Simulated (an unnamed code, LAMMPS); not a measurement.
# Which site? N in place of O in amorphous Al2O3 (155 atoms)

Aim: make N in place of O at several sites of amorphous Al2O3 (155 atoms), relax each, and compare their energies.

Main program and level: unnamed code; Kohn-Sham DFT, PBE, PAW (set soft_2), plane waves.

### 1. The structure

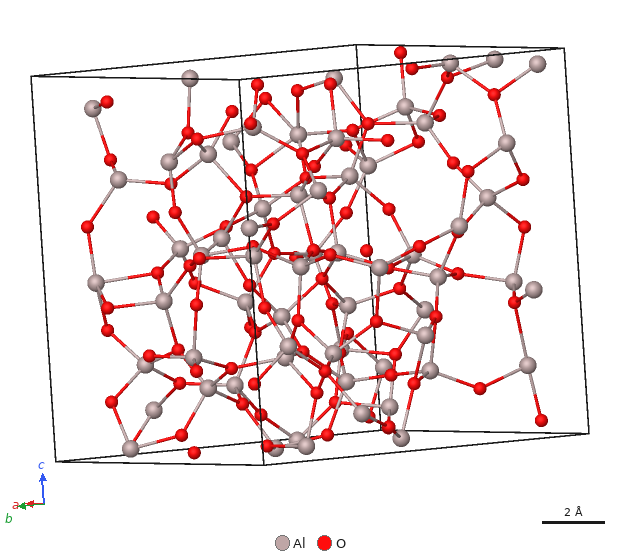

The cell as given, from a free direction (aluminium light grey, oxygen red). Bonds to atoms that aren't drawn are left out. Some periodic images of atoms are drawn too.

The cell holds 155 atoms: 62 Al and 93 O. Cell: a = 12.482 Å, b = 12.482 Å, c = 12.482 Å, α = 90.0°, β = 90.0°, γ = 90.0°. 155 atoms (62 Al, 93 O) placed at random at 2.7 g/cm³, melted at 5000 K for 10 ps at fixed volume with the Morse and Coulomb pair potential with partial charges (Pedone, Malavasi, Menziani, Cormack and Segre, J. Phys. Chem. B 110, 11780 (2006)). Quenched from 5000 K to 300 K at 20 K/ps and fixed volume, held 5 ps, then minimised at fixed cell.

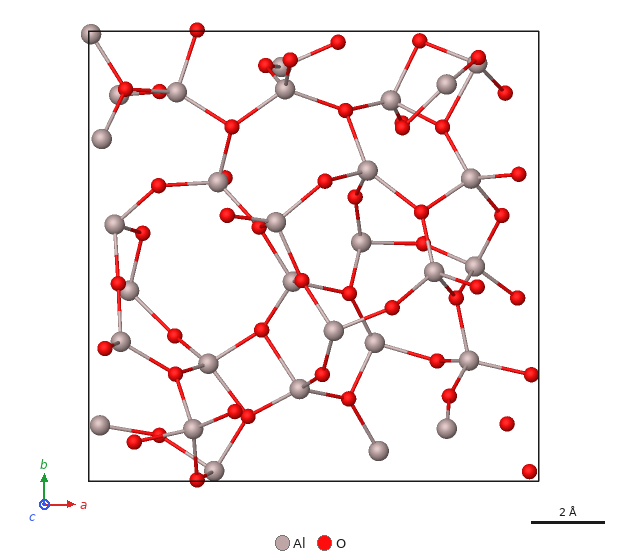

A slice 6 Å thick through the middle of the cell. Bonds to atoms that aren't drawn are left out.

What the set-up can't give: The quench rate of 20 K/ps far exceeds what a furnace or splat quench reaches, so expect more defects and frozen-in strain than in a real sample. The starting topology of bonds comes from the classical model, and needn't be the one that DFT or experiment would give. Only the Γ point is sampled, in a cell whose shortest periodic width is 12 Å.

### 2. Single point at the start

A single point comes first, to see the forces before anything moves.

File input.yaml:

```yaml
crystal:
  lattice:
    - [12.4819, 0.0, 0.0]
    - [0.0, 12.4819, 0.0]
    - [0.0, 0.0, 12.4819]
  atoms:
    - { symbol: Al, position: [0.30669, 0.67141, 0.01968] }
    - { symbol: Al, position: [0.86345, 0.92857, 0.45912] }
    - { symbol: Al, position: [0.18981, 0.59319, 0.81292] }
    - { symbol: Al, position: [0.43655, 0.87144, 0.52953] }
    - { symbol: Al, position: [0.02913, 0.76076, 0.6926] }
    - { symbol: Al, position: [0.56347, 0.35111, 0.94566] }
    - { symbol: Al, position: [0.94434, 0.85261, 0.90468] }
    - { symbol: Al, position: [0.05765, 0.57047, 0.47701] }
    - { symbol: Al, position: [0.26615, 0.26121, 0.42547] }
    - { symbol: Al, position: [0.82457, 0.21731, 0.2295] }
    - { symbol: Al, position: [0.42873, 0.92094, 0.26886] }
    - { symbol: Al, position: [0.62018, 0.69063, 0.55753] }
    - { symbol: Al, position: [0.19181, 0.05155, 0.17968] }
    - { symbol: Al, position: [0.20817, 0.21895, 0.97682] }
    - { symbol: Al, position: [0.45393, 0.44377, 0.50152] }
    - { symbol: Al, position: [0.07127, 0.30999, 0.56341] }
    - { symbol: Al, position: [0.32226, 0.01003, 0.96869] }
    - { symbol: Al, position: [0.94127, 0.01663, 0.16559] }
    - { symbol: Al, position: [0.19588, 0.86483, 0.53006] }
    - { symbol: Al, position: [0.79574, 0.88213, 0.72369] }
    - { symbol: Al, position: [0.60588, 0.53106, 0.34182] }
    - { symbol: Al, position: [0.59249, 0.73239, 0.77927] }
    - { symbol: Al, position: [0.63615, 0.30761, 0.35177] }
    - { symbol: Al, position: [0.40143, 0.6582, 0.24762] }
    - { symbol: Al, position: [0.73916, 0.9342, 0.03046] }
    - { symbol: Al, position: [0.27901, 0.02286, 0.39339] }
    - { symbol: Al, position: [0.04146, 0.16798, 0.76704] }
    - { symbol: Al, position: [0.46888, 0.20494, 0.47614] }
    - { symbol: Al, position: [0.08983, 0.42347, 0.28892] }
    - { symbol: Al, position: [0.23227, 0.11591, 0.61948] }
    - { symbol: Al, position: [0.41203, 0.17814, 0.81723] }
    - { symbol: Al, position: [0.85859, 0.47745, 0.37262] }
    [... 117 atom lines left out ...]
    - { symbol: O, position: [0.81712, 0.40729, 0.49408] }
    - { symbol: O, position: [0.6978, 0.38048, 0.91464] }
    - { symbol: O, position: [0.59952, 0.36525, 0.23433] }
    - { symbol: O, position: [0.08033, 0.5064, 0.80143] }
    - { symbol: O, position: [0.73971, 0.59828, 0.57925] }
    - { symbol: O, position: [0.32926, 0.15366, 0.93351] }
kpoints:
  mp_grid: { grid: [1, 1, 1] }
hamiltonian:
  xc: pbe
scf:
  occupations: { method: fixed }
output:
  forces: true
```

On the command line:

```sh
$ dft run input.yaml --threads 8 --pin off --max-ram 15872MiB --backend cpu --events-out ev --progress --plain --runs-dir out
```

Numbers of over 12 decimals in the logs are rounded to 6 here.

The log of the run:

```text
[...]
Pseudopotentials: kind: paw
Pseudopotential: Al, paw, valence charge 3, recommended cutoff 420 eV (normal), Al.paw
Pseudopotential: O, paw, valence charge 6, recommended cutoff 420 eV (normal), O.paw
[... 5 lines on functional and potentials left out ...]
Crystal: 155 atoms, lattice volume = 1944.653 Å³
Basis set: ecut = 420 eV, 38089 PW (Γ), exchange–correlation on 180×180×180 points (8 copies of the dense FFT grid, shifted against one another)
Bands: 527, of which v1, the nominal top of the filled ones, is band 372 counted from 1 (371 counted from 0)
Symmetry: 1 space group operations
Space group: P1 (ITA 1), of the structure as read, at distance tolerance 1.2e-4 Å
k-points: 1
[... 5 lines on functional and potentials left out ...]
Initial density: superposition of atomic densities (neutral atoms: chi_scale 0, normalization atom), corrected by the library's trained network
Initial wavefunctions: pseudopotential atomic-orbital guess
[...]
SCF iter   1: F=—  HF=-86304.303664 eV  |F-HF|=—  |Δ(HF+E_count)|=         —  Δρ=2.39e-3  dr2=2.48e-1  ethr=1.77e-3  ⟨swp⟩=5.0  Hψ=1684  notcnv=0  defer=150
preconditioner: auto → Resta (q_TF=auto, 2.325 Å⁻¹)  ε∞=3.2  [insulator: Δε(μ)=3.079 eV  Ē_g=15.335 eV  n_scr=436 (ndim 8)  ℏωp=23.0 eV  f_vac=0.088  ε∞_Penn≈3.2]
SCF iter   2: F=—  HF=-86304.265691 eV  |F-HF|=—  |Δ(HF+E_count)|=   3.80e-2  Δρ=1.37e-3  dr2=6.28e-2  ethr=3.34e-5  ⟨swp⟩=3.0  Hψ=820  notcnv=0  defer=153
SCF iter   3: F=—  HF=-86304.260376 eV  |F-HF|=—  |Δ(HF+E_count)|=   5.31e-3  Δρ=6.65e-4  dr2=1.81e-2  ethr=8.44e-6  ⟨swp⟩=3.0  Hψ=669  notcnv=0  defer=114
automatic band count: iteration 3 solves 488 bands in place of 527: the levels show a gap, and the empty bands left out lie too high to hold charge; the band table lists the bands solved (type scf.n_extra_bands for more)
SCF iter   4: F=—  HF=-86304.256756 eV  |F-HF|=—  |Δ(HF+E_count)|=   3.62e-3  Δρ=2.24e-4  dr2=1.20e-3  ethr=2.43e-6  ⟨swp⟩=3.0  Hψ=664  notcnv=0  defer=114
SCF iter   5: F=—  HF=-86304.256768 eV  |F-HF|=—  |Δ(HF+E_count)|=   1.19e-5  Δρ=1.59e-4  dr2=4.02e-4  ethr=1.62e-7  ⟨swp⟩=2.0  Hψ=700  notcnv=0  defer=114
SCF iter   6: F=—  HF=-86304.256765 eV  |F-HF|=—  |Δ(HF+E_count)|=   3.14e-6  Δρ=3.78e-5  dr2=3.27e-5  ethr=5.40e-8  ⟨swp⟩=2.0  Hψ=700  notcnv=0  defer=114
SCF iter   7: F=—  HF=-86304.260476 eV  |F-HF|=—  |Δ(HF+E_count)|=   3.71e-3  Δρ=1.44e-5  dr2=4.25e-6  ethr=4.39e-9  ⟨swp⟩=2.0  Hψ=859  notcnv=0  defer=109
SCF iter   8: F=—  HF=-86304.260479 eV  |F-HF|=—  |Δ(HF+E_count)|=   2.66e-6  Δρ=1.15e-5  dr2=2.07e-6  ethr=5.71e-10  ⟨swp⟩=2.0  Hψ=751  notcnv=0  defer=109
SCF iter   9: F=-86304.260478 eV  HF=-86304.260478 eV  |F-HF|=3.66e-8  |Δ(HF+E_count)|=   1.83e-7  Δρ=2.08e-6  dr2=8.14e-8  ethr=1.34e-11  ⟨swp⟩=3.0  Hψ=1722  notcnv=0
SCF 1 converged in 9 iterations: F = -86304.260478 eV  dr2 = 8.14e-8
[...]
SCF converged after 9 iterations
Free energy (F): -86304.260478 eV
Harris-Foulkes:  -86304.260478 eV  (|F-HF|=3.66e-8)
Internal energy: -86304.260478 eV  (E = F + TS)
E sigma→0 (E₀):  -86304.260478 eV
Fermi energy:    4.220089 eV
--- Per-component energies (eV) ---
[...]
Σ components = -86304.260478   (vs F -86304.260478, Δ=0.00e0)
--- Forces (eV/Å), atoms counted from 1 ---
  atom   1  Al     0.23098096     0.32364379    -0.42685279
  atom   2  Al     0.08792270    -0.01498084    -0.24024473
  atom   3  Al     0.19994168    -0.01350459     0.07490309
  atom   4  Al     0.12869864    -0.23748887    -0.10453132
[...]
atom 155  O      0.50872717     0.07879735     0.20186700
  max |Σ_I F_I| component: 1.42e-4 eV/Å
```

Elapsed: 17 s, on 8 threads of Arm Neoverse V1, shared host; peak memory 2.6 GiB.

The column dr2 measures how far the density is from self-consistency, as an energy; F and HF (Harris–Foulkes) agree once it is small.

The r.m.s. force at the start is 0.38 eV/Å.

### 3. Relaxation

With the cell held, the atoms are moved downhill towards a nearby minimum.

File input.yaml:

```yaml
crystal:
  lattice:
    - [12.4819, 0.0, 0.0]
    - [0.0, 12.4819, 0.0]
    - [0.0, 0.0, 12.4819]
  atoms:
    [... the 155 atom lines of step 2 ...]
kpoints:
  mp_grid: { grid: [1, 1, 1] }
hamiltonian:
  xc: pbe
scf:
  occupations: { method: fixed }
output:
  forces: true
relax:
  f_tol: 0.05
  max_steps: 120
```

The log of the run:

```text
[...]
Crystal: 155 atoms, lattice volume = 1944.653 Å³
Basis set: ecut = 420 eV, 38089 PW (Γ), exchange–correlation on 180×180×180 points (8 copies of the dense FFT grid, shifted against one another)
Bands: 527, of which v1, the nominal top of the filled ones, is band 372 counted from 1 (371 counted from 0)
Symmetry: 1 space group operations
[...]
k-points: 1
[...]
SCF iter   1: F=—  HF=-86304.303664 eV  |F-HF|=—  |Δ(HF+E_count)|=         —  Δρ=2.39e-3  dr2=2.48e-1  ethr=1.77e-3  ⟨swp⟩=5.0  Hψ=1684  notcnv=0  defer=150
[...]
SCF iter   6: F=-86304.260467 eV  HF=-86304.260465 eV  |F-HF|=1.90e-6  |Δ(HF+E_count)|=   5.04e-5  Δρ=3.79e-5  dr2=3.41e-5  ethr=8.40e-9  ⟨swp⟩=3.0  Hψ=1565  notcnv=0
SCF 1 converged in 6 iterations: F = -86304.260467 eV  dr2 = 3.41e-5
[...]
relax step   1: F+E_penalty+E_count = -86304.26046673 eV  Δ(F+E_penalty+E_count) = +0.000e0 eV  max|allowed force component| = 1.307e0 eV/Å  Δτ_max = 0.0000 Å  (6 SCF iters, dr2 threshold 6.25e-5 eV, accepted)
[... from here on, the SCF cycles and remarks between the steps are left out ...]
relax step   2: F+E_penalty+E_count = -86305.47060769 eV  Δ(F+E_penalty+E_count) = -1.210e0 eV  max|allowed force component| = 9.270e-1 eV/Å  Δτ_max = 0.0612 Å  (6 SCF iters, dr2 threshold 1.00e-4 eV, accepted)
relax step   3: F+E_penalty+E_count = -86306.53685885 eV  Δ(F+E_penalty+E_count) = -1.066e0 eV  max|allowed force component| = 4.120e-1 eV/Å  Δτ_max = 0.1428 Å  (7 SCF iters, dr2 threshold 5.37e-5 eV, accepted)
relax step   4: F+E_penalty+E_count = -86307.04730073 eV  Δ(F+E_penalty+E_count) = -5.104e-1 eV  max|allowed force component| = 2.194e-1 eV/Å  Δτ_max = 0.2000 Å  (7 SCF iters, dr2 threshold 3.35e-5 eV, accepted)
relax step   5: F+E_penalty+E_count = -86307.14602763 eV  Δ(F+E_penalty+E_count) = -9.873e-2 eV  max|allowed force component| = 1.268e-1 eV/Å  Δτ_max = 0.2000 Å  (7 SCF iters, dr2 threshold 9.51e-6 eV, accepted)
relax step   6: F+E_penalty+E_count = -86307.16874352 eV  Δ(F+E_penalty+E_count) = -2.272e-2 eV  max|allowed force component| = 1.045e-1 eV/Å  Δτ_max = 0.1874 Å  (7 SCF iters, dr2 threshold 4.56e-6 eV, accepted)
relax step   7: F+E_penalty+E_count = -86307.13473388 eV  Δ(F+E_penalty+E_count) = +3.401e-2 eV  max|allowed force component| = 4.788e-1 eV/Å  Δτ_max = 0.1788 Å  (7 SCF iters, dr2 threshold 3.65e-6 eV, rejected (line search))
relax step   8: F+E_penalty+E_count = -86307.17751989 eV  Δ(F+E_penalty+E_count) = -8.776e-3 eV  max|allowed force component| = 2.783e-2 eV/Å  Δτ_max = 0.0678 Å  (9 SCF iters, accepted)
SCF converged after 9 iterations
Free energy (F): -86307.177520 eV
[...]
Internal energy: -86307.177520 eV  (E = F + TS)
E sigma→0 (E₀):  -86307.177520 eV
Fermi energy:    4.008031 eV
[...]
Σ components = -86307.177520   (vs F -86307.177520, Δ=0.00e0)
--- Forces (eV/Å), atoms counted from 1 ---
  atom   1  Al     0.00765370     0.00113690     0.00667957
  atom   2  Al    -0.02518532    -0.00829977     0.00169253
  atom   3  Al     0.01716248    -0.00322512    -0.02223847
  atom   4  Al     0.00459572     0.00510427     0.00174578
[...]
atom 155  O     -0.00579613    -0.00532076     0.00582938
  max |Σ_I F_I| component: 9.05e-5 eV/Å
--- Relaxed structure (8 steps of the walk, 7 accepted, 0 SCFs on fresh bases) ---
  F+E_penalty+E_count = -86307.17751989 eV   max|allowed force component| = 2.783e-2 eV/Å
  atoms:
    - { symbol: Al, position: [0.306094, 0.671796, 0.017110] }
    - { symbol: Al, position: [0.855129, 0.928928, 0.465723] }
    - { symbol: Al, position: [0.191151, 0.590438, 0.812940] }
    - { symbol: Al, position: [0.437701, 0.877737, 0.529726] }
[...]
- { symbol: O, position: [0.329052, 0.155596, 0.939620] }
```

Wall time 97 s (8 threads); peak memory 2.6 GiB; 12 min of CPU time.

The relaxation converged after 8 steps, 2.92 eV below its start, with a largest force component of 0.028 eV/Å.

### 4. Single point at the relaxed geometry

The electronic structure is read at the final geometry, in a run of its own.

File input.yaml:

```yaml
crystal:
  lattice:
    - [12.4819, 0.0, 0.0]
    - [0.0, 12.4819, 0.0]
    - [0.0, 0.0, 12.4819]
  atoms:
    - { symbol: Al, position: [0.30609, 0.6718, 0.01711] }
    - { symbol: Al, position: [0.85513, 0.92893, 0.46572] }
    - { symbol: Al, position: [0.19115, 0.59044, 0.81294] }
    - { symbol: Al, position: [0.4377, 0.87774, 0.52973] }
    - { symbol: Al, position: [0.03033, 0.75476, 0.6901] }
    - { symbol: Al, position: [0.56497, 0.34836, 0.94817] }
    [... 143 atom lines left out ...]
    - { symbol: O, position: [0.81895, 0.41081, 0.49769] }
    - { symbol: O, position: [0.70012, 0.3813, 0.91834] }
    - { symbol: O, position: [0.60421, 0.35667, 0.22319] }
    - { symbol: O, position: [0.07768, 0.50914, 0.81279] }
    - { symbol: O, position: [0.74517, 0.60198, 0.5896] }
    - { symbol: O, position: [0.32905, 0.1556, 0.93962] }
kpoints:
  mp_grid: { grid: [1, 1, 1] }
hamiltonian:
  xc: pbe
scf:
  occupations: { method: fixed }
output:
  forces: true
  stress: true
  populations: true
  dos:
    method: { smearing: { sigma: 0.1 } }
    de: 0.1
    projected: { site_lists: { Al: [Al], O: [O] } }
  eigenvalues: true
  write_density: true
  write_potential: true
  volumetric_format: npy
```

The log of the run:

```text
[...]
Crystal: 155 atoms, lattice volume = 1944.653 Å³
Basis set: ecut = 420 eV, 38089 PW (Γ), exchange–correlation on 180×180×180 points (8 copies of the dense FFT grid, shifted against one another)
Bands: 527, of which v1, the nominal top of the filled ones, is band 372 counted from 1 (371 counted from 0)
Symmetry: 1 space group operations
[...]
k-points: 1
[...]
SCF iter   1: F=—  HF=-86307.203785 eV  |F-HF|=—  |Δ(HF+E_count)|=         —  Δρ=2.31e-3  dr2=1.99e-1  ethr=1.77e-3  ⟨swp⟩=5.0  Hψ=1905  notcnv=0  defer=151
[...]
SCF iter   9: F=-86307.177514 eV  HF=-86307.177514 eV  |F-HF|=3.12e-8  |Δ(HF+E_count)|=   2.45e-8  Δρ=1.83e-6  dr2=6.39e-8  ethr=1.34e-11  ⟨swp⟩=23.0  Hψ=5096  notcnv=0
SCF 1 converged in 9 iterations: F = -86307.177514 eV  dr2 = 6.39e-8
[...]
SCF converged after 9 iterations
Free energy (F): -86307.177514 eV
[...]
Internal energy: -86307.177514 eV  (E = F + TS)
E sigma→0 (E₀):  -86307.177514 eV
Fermi energy:    4.007524 eV
[...]
--- Forces (eV/Å), atoms counted from 1 ---
  atom   1  Al     0.00734876    -0.00046327     0.00691158
  atom   2  Al    -0.02644862    -0.00868198     0.00248100
  atom   3  Al     0.01654813    -0.00383619    -0.02230191
  atom   4  Al     0.00498600     0.00367494     0.00041822
  atom   5  Al     0.01066108     0.00105807    -0.02082409
  atom   6  Al    -0.00784975    -0.00783943    -0.00967789
  atom   7  Al    -0.00367893     0.00533972    -0.00899784
  atom   8  Al    -0.00479480    -0.00870901    -0.00059366
  atom   9  Al     0.00942434     0.00454769     0.00799177
  atom  10  Al    -0.00103383     0.00557593    -0.00060747
  atom  11  Al    -0.00001563     0.00090002     0.00572676
  atom  12  Al    -0.01708769    -0.02172388    -0.00355371
  atom  13  Al     0.00253415     0.00245970     0.00519951
  atom  14  Al     0.00636792    -0.00764642    -0.00027371
[...]
atom 154  O      0.00505313    -0.00448194     0.00166728
  atom 155  O     -0.00515782    -0.00601006     0.00563913
  max |Σ_I F_I| component: 8.32e-5 eV/Å
--- Stress (GPa, compression-positive) ---
       -2.685804       0.101092      -0.927637
        0.101082      -1.852388      -0.747252
       -0.927644      -0.747249      -1.342477
  P = ⅓ Tr σ = -1.9602 GPa (-19.602 kbar)
--- Band table (eV) ---
[...]
--- Löwdin populations: 155 sites ---
  site symbol       q [e]
     0     Al      1.6290
     1     Al      1.6657
     2     Al      1.6187
[...]
154      O      6.8360
  spilling = 0.008484 (of n_electrons = 744.000000)
```

Wall time 33 s (8 threads); peak memory 2.8 GiB; 4 min of CPU time.

Read from the output:

- free energy: -86307.1775 eV
- free energy per atom: -556.8205 eV/atom
- SCF cycles: 9
- pressure: -1.96 GPa
- r.m.s. force component: 0.00654 eV/Å
- longest force: 0.02803 eV/Å
- Fermi energy: 4.008 eV
- gap (highest filled to lowest empty level): 3.064 eV
- spilling of the projection: 0.008484

[end of part 1 of 2]

[Logs are printed without paths, hosts, clocks, repeated set-up lines and the standing remarks that a program may print on its own settings, such as how far it seeks lower states.]

[Hosts, paths, dates, database ids (printed as entryN), source tags and the programs' standing remarks are cut or masked in the printed files.]
